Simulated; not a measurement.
# Structure of Sr₄Ti₃O₁₀

Sr₄Ti₃O₁₀, tetragonal, space group I4/mmm (No. 139), a = 3.851 Å and c = 27.709 Å. Cell and atoms were relaxed with LDA.

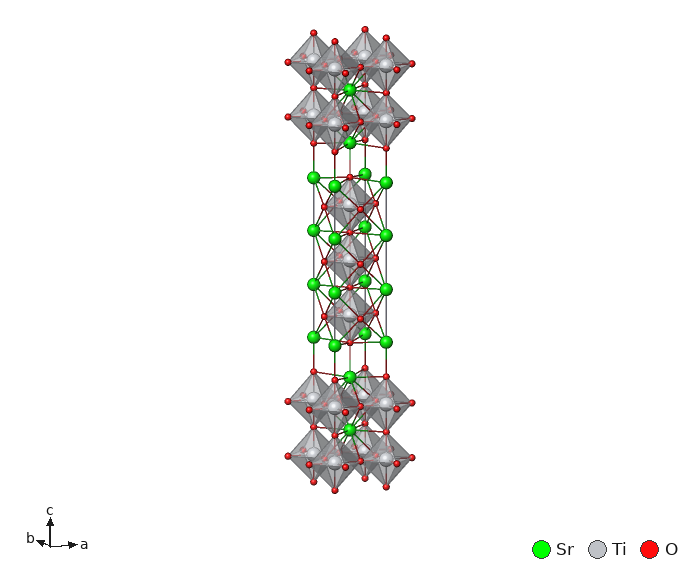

The Ti atoms sit inside the shaded polyhedra. Thin lines mark the conventional cell. Atoms beyond the cell are drawn where they complete the neighbours of those inside.

Of the 8 Sr atoms in the cell, 4 have twelve O neighbours, 2.71–2.74 Å away, at the corners of a cuboctahedron. The other 4 have nine O neighbours, one at 2.43 Å and eight at 2.61–2.73 Å. Around each Ti lie six O, at the corners of a regular octahedron, 1.93–1.96 Å away. The TiO₆ octahedra share corners with one another. Taken together, the bonds run through the whole crystal in three dimensions.

With 2 formula units in a cell of 410.9 Å³ the density is 5.29 g/cm³. Whether Sr₄Ti₃O₁₀ takes this structure at room conditions isn't tested here.

Measured cost: 9.9 min on 4 threads of Intel Xeon at 2.50GHz (Skylake/Cascade Lake), shared host (cell relaxation, LDA, Sr4Ti3O10, 17 atoms, k-mesh 10×10×10, cutoff 420 eV).
